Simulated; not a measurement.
# TlI: single-point calculation

System: TlI (Cmcm, 4 atoms in the cell).
Method: DFT r2SCAN, scalar-relativistic, plane waves, PAW, no spin polarisation.

The structure derives from an entry of the Crystallography Open Database. It belongs to a series of runs on one base structure; here: strain +0.030 along x and y, +0.000 along z, atoms carried along. Figures and captions count atoms from 1; the log counts them from 0 in places.

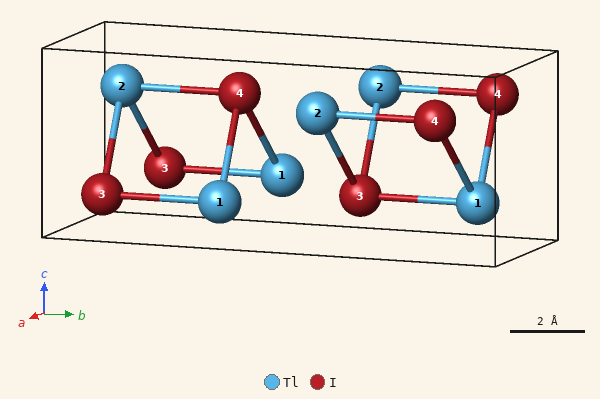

The structure as given in the input (ball-and-stick view of the cell 2 times as large as that of the calculation, set on its symmetry axes, seen slightly off an axis; atoms are numbered from 1 in the order of the input). An atom can appear more than once, as a periodic image.

Input
```yaml
crystal:
  lattice:
    - [2.35973, -6.6538, 0.0]
    - [2.35973, 6.6538, 0.0]
    - [0.0, 0.0, 5.251]
  atoms:
    - { symbol: Tl, position: [0.608, 0.392, 0.25] }
    - { symbol: Tl, position: [0.392, 0.608, 0.75] }
    - { symbol: I, position: [0.8667, 0.1333, 0.25] }
    - { symbol: I, position: [0.1333, 0.8667, 0.75] }
basis:
  ecutwfc: 500
kpoints:
  mp_grid: { grid: [6, 6, 4] }
hamiltonian:
  xc: r2scan
scf:
  occupations: { method: gaussian, width: 0.05 }
output:
  forces: true
  stress: true
  eigenvalues: true
  write_density: true
  write_potential: true
  elf: true
  volumetric_format: npy
```

Run on 1 thread of Arm Neoverse V2, 24 GiB of memory available, shared host.

Launched with:
```bash
dft run input.yaml --threads 1 --pin off --max-ram 2560MiB --backend cpu --events-out ev --progress --plain --runs-dir out
```

Output
```
Engine: dft, aarch64-unknown-linux-gnu
Pseudopotentials: kind: paw
Pseudopotential: Tl, paw, valence charge 13, recommended cutoff 500 eV (meta_gga), Tl.paw
Pseudopotential: I, paw, valence charge 17, recommended cutoff 500 eV (meta_gga), I.paw
Functional definition: r2SCAN
  parameter k0 = 0.174
  parameter k1 = 0.065
  parameter a1 = 4.9479
  exchange = r2scan_x(k0 = k0, k1 = k1, a1 = a1)
  correlation = r2scan_c
Crystal: 4 atoms, lattice volume = 164.894 Å³
Basis set: ecut = 500 eV, 4191 PW (Γ), exchange–correlation on 216×216×160 points (64 copies of the dense FFT grid, shifted against one another)
Bands: 36, of which v1, the nominal top of the filled ones, is band 30 counted from 1 (29 counted from 0)
Symmetry: 8 space group operations
Space group: Cmcm (ITA 63), of the structure as read, at distance tolerance 5.5e-5 Å
k-points: 39 of 144
Non-local potential: Tl, projectors of the file, l = 0: 2, l = 1: 2, l = 2: 2, l = 3: 1
Non-local potential: I, projectors of the file, l = 0: 2, l = 1: 2, l = 2: 2, l = 3: 2
PAW form: soft (Blöchl's): semilocal exchange-correlation on the pseudo side does not see the compensation charge
PAW frozen core: Tl, regenerated for the run's functional (the file was generated under x = pbe(κ = 0.804, μ = 0.2195149727645171), c = pbe(β = 0.06672455060314922))
PAW frozen core: I, regenerated for the run's functional (the file was generated under x = pbe(κ = 0.804, μ = 0.2195149727645171), c = pbe(β = 0.06672455060314922))
PAW one-centre angular grid: Tl, 590 points (default); XC on 160 Gauss nodes
PAW one-centre angular grid: I, 590 points (default); XC on 160 Gauss nodes
Initial density: superposition of atomic densities (neutral atoms: chi_scale 0, normalization atom), corrected by the library's trained network
Initial wavefunctions: pseudopotential atomic-orbital guess
Functional: x = r2scan, c = r2scan; τ floored in thin density (d = 2e-4 eV/Å³)
SCF iter   1: F=—  HF=-37976.239113 eV  |F-HF|=—  |Δ(HF+E_count)|=         —  Δρ=5.31e-3  dr2=4.00e-2  dr2_τ=6.10e-3  ethr=1.77e-3  ⟨swp⟩=7.8  Hψ=6268  notcnv=0
preconditioner: auto → Resta (q_TF=auto, 2.305 Å⁻¹)  ε∞=3.3  [insulator: Δε(μ)=2.683 eV  Ē_g=12.034 eV  σ=0.050 eV  W_gap=1.00  n_scr=38 (ndim 8)  ℏωp=18.3 eV  f_vac=0.047  D(μ)=0.00/eV (n_scr^D=0)  ε∞_Penn≈3.3]
SCF iter   2: F=—  HF=-37976.226099 eV  |F-HF|=—  |Δ(HF+E_count)|=   1.30e-2  Δρ=1.82e-3  dr2=4.93e-3  dr2_τ=7.33e-4  ethr=6.66e-5  ⟨swp⟩=2.1  Hψ=2588  notcnv=0  defer=68
SCF iter   3: F=—  HF=-37976.225670 eV  |F-HF|=—  |Δ(HF+E_count)|=   4.29e-4  Δρ=4.23e-4  dr2=3.89e-4  dr2_τ=1.01e-5  ethr=8.22e-6  ⟨swp⟩=3.0  Hψ=2869  notcnv=0  defer=68
SCF iter   4: F=—  HF=-37976.225904 eV  |F-HF|=—  |Δ(HF+E_count)|=   2.34e-4  Δρ=1.30e-4  dr2=3.42e-5  dr2_τ=1.07e-6  ethr=6.49e-7  ⟨swp⟩=2.0  Hψ=2116  notcnv=0  defer=68
SCF iter   5: F=—  HF=-37976.225846 eV  |F-HF|=—  |Δ(HF+E_count)|=   5.78e-5  Δρ=4.25e-5  dr2=3.19e-6  dr2_τ=9.44e-8  ethr=5.70e-8  ⟨swp⟩=2.0  Hψ=2506  notcnv=0  defer=68
SCF iter   6: F=—  HF=-37976.225848 eV  |F-HF|=—  |Δ(HF+E_count)|=   1.83e-6  Δρ=9.85e-6  dr2=1.68e-7  dr2_τ=6.33e-9  ethr=5.32e-9  ⟨swp⟩=2.0  Hψ=2506  notcnv=0  defer=68
SCF iter   7: F=-37976.225848 eV  HF=-37976.225848 eV  |F-HF|=1.89e-10  |Δ(HF+E_count)|=   2.75e-8  Δρ=2.35e-6  dr2=1.07e-8  dr2_τ=2.97e-10  ethr=1.67e-10  ⟨swp⟩=14.4  Hψ=10484  notcnv=0
SCF 1 converged in 7 iterations: F = -37976.225848 eV  dr2 = 1.07e-8
  greatest PAW one-centre occupation: 0.999 electrons in one spin orbital (limit 2), on the I atom at site 3 (counted from 0), in its partial waves of l = 2
SCF converged after 7 iterations
Free energy (F): -37976.225848 eV
Harris-Foulkes:  -37976.225848 eV  (|F-HF|=1.89e-10)
Internal energy: -37976.225848 eV  (E = F + TS)
E sigma→0 (E₀):  -37976.225848 eV
Fermi energy:    5.932994 eV
--- Per-component energies (eV) ---
  E_band       = -900.440487
  E_kinetic    = 1040.416341
  E_local      = -6193.202947  (includes V_loc(G=0)·N_el)
  E_nonlocal   = 455.004648
  E_hartree    = 2878.275016
  E_xc         = -679.391188
  E_vxc        = -592.701584  (∫ρ·V_xc dr)
  E_paw        = -30056.508313  (= ΣΔE_a)
  E_vpaw       = -1407.194069  (= ΣTr[D̂ρ^β])
  E_aug_tail   = -0.000028  (compensation charges beyond the density's cutoff)
  E_vtau       = 40.685378  (kinetic-family band-sum trace: ∫τ·v_τ [+ j·A + Jᵃ·Aᵃ] dr)
  E_ewald      = -5423.045005
  E_core_change = 2.225628  (= ΣΔE_core)
  E_smearing   = -0.000000  (= −TS)
  E_closure    = 0.000000  (closes the sum)
  Σ components = -37976.225848   (vs F -37976.225848, Δ=0.00e0)
--- Forces (eV/Å), atoms counted from 1 ---
  atom   1  Tl     0.00000000    -0.07662769    -0.00000000
  atom   2  Tl     0.00000000     0.07662769     0.00000000
  atom   3  I      0.00000000     0.07957807     0.00000000
  atom   4  I      0.00000000    -0.07957807    -0.00000000
  max |Σ_I F_I| component: 2.78e-17 eV/Å
--- Stress (GPa, compression-positive) ---
       -0.401668       0.000000       0.000000
        0.000000      -0.687865      -0.000000
        0.000000      -0.000000      -0.226526
  P = ⅓ Tr σ = -0.4387 GPa (-4.387 kbar)
--- Band table (eV; the first three rows and the last of 39) ---
  k-point 0: bands = ["-39.8716", "-39.8715", "-39.8705", "-39.8704", "-39.8662", "-39.8658", "-39.8633", "-39.8633", "-39.8627", "-39.8627", "-7.2163", "-6.9623", "-5.9423", "-5.9049", "-5.8660", "-5.8616", "-5.8605", "-5.8439", "-5.8397", "-5.8375", "-5.7967", "-5.6745", "0.3187", "0.7886", "2.1213", "2.6144", "3.5168", "3.5502", "3.5945", "4.0336", "9.4135", "9.8970", "10.0762", "10.2198", "10.6790", "11.1552"]
  k-point 1: bands = ["-39.8716", "-39.8715", "-39.8704", "-39.8704", "-39.8661", "-39.8659", "-39.8633", "-39.8633", "-39.8627", "-39.8627", "-7.1248", "-6.9409", "-5.9326", "-5.9055", "-5.8757", "-5.8736", "-5.8550", "-5.8431", "-5.8386", "-5.8363", "-5.8127", "-5.7287", "0.0228", "0.1599", "2.3063", "3.3582", "3.6727", "3.7033", "3.9559", "4.0874", "8.5126", "9.2065", "9.3969", "9.7313", "9.9741", "10.7153"]
  k-point 2: bands = ["-39.8715", "-39.8715", "-39.8704", "-39.8704", "-39.8660", "-39.8660", "-39.8633", "-39.8633", "-39.8627", "-39.8627", "-6.9717", "-6.9717", "-5.9126", "-5.9126", "-5.8836", "-5.8836", "-5.8422", "-5.8422", "-5.8349", "-5.8349", "-5.8192", "-5.8192", "-0.2406", "-0.2406", "2.9032", "2.9032", "3.8609", "3.8609", "4.5837", "4.5837", "7.9509", "7.9509", "8.9264", "8.9264", "10.2920", "10.2920"]
  k-point 38: bands = ["-39.8715", "-39.8715", "-39.8704", "-39.8704", "-39.8660", "-39.8660", "-39.8633", "-39.8633", "-39.8627", "-39.8627", "-6.9342", "-6.9342", "-5.9075", "-5.9075", "-5.8750", "-5.8750", "-5.8603", "-5.8603", "-5.8427", "-5.8427", "-5.8407", "-5.8407", "-0.5608", "-0.5608", "3.8104", "3.8104", "3.9587", "3.9587", "4.5619", "4.5619", "7.2823", "7.2823", "9.2899", "9.2899", "9.6008", "9.6008"]
```

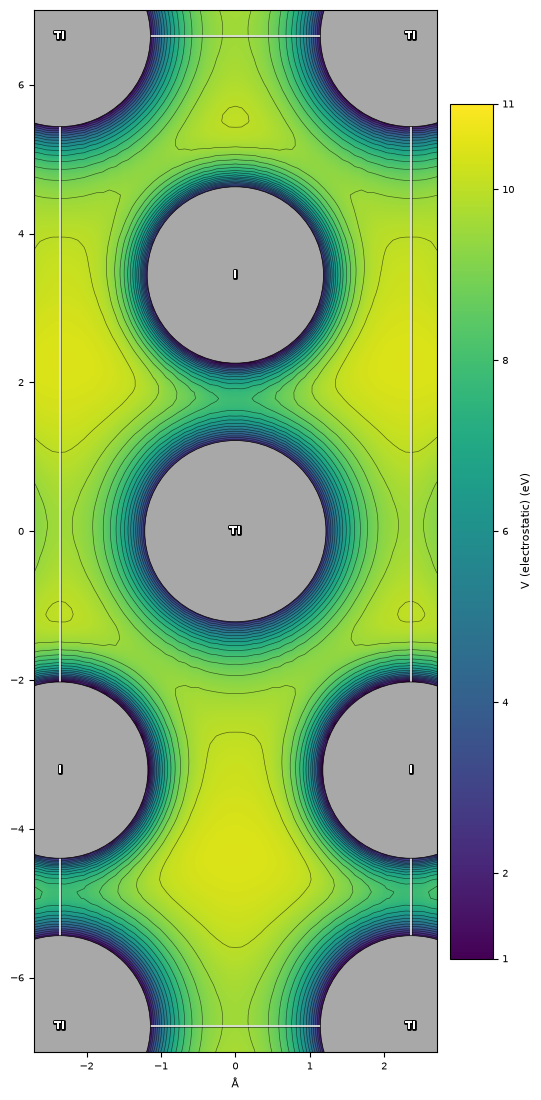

Electrostatic potential energy of an electron on the (001) plane of the conventional cell. Grey discs, where drawn, cover atomic cores. Atoms in the plane: Tl and I. Outside the cores the potential energy rises away from the atoms and is highest about 2.5 Å from the nearest atoms; outside the discs it spans about 9 eV, and its zero is arbitrary. Core electrons are frozen (PAW), so the fields are smoothed inside the atomic spheres.

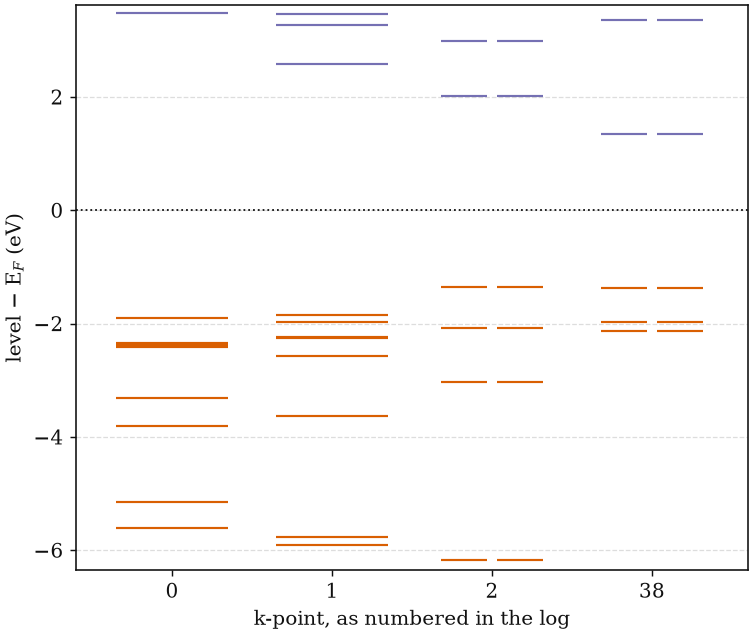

Kohn–Sham levels near the Fermi level (dotted) at the few k-points that the log prints; levels within 0.02 eV of each other stand side by side. Among these points the highest filled and lowest empty levels are 2.70 eV apart, which is the gap on the mesh.

Summary

```json
{"quantity": "outcome", "value": "converged"}
{"quantity": "space group (tolerance 0.01 Å)", "value": "Cmcm (63)"}
{"quantity": "electrons treated", "value": "60"}
{"quantity": "free energy", "value": "−37976.2258 eV"}
{"quantity": "Fermi energy", "value": "5.933 eV"}
{"quantity": "gap on the k-point mesh", "value": "2.70 eV"}
{"quantity": "pressure", "value": "−0.44 GPa"}
{"quantity": "largest force (length of the vector)", "value": "0.080 eV/Å"}
{"quantity": "wall time", "value": "33 s"}
{"quantity": "peak memory", "value": "1 GiB"}
```

Spin–orbit coupling is left out, which matters for Tl.
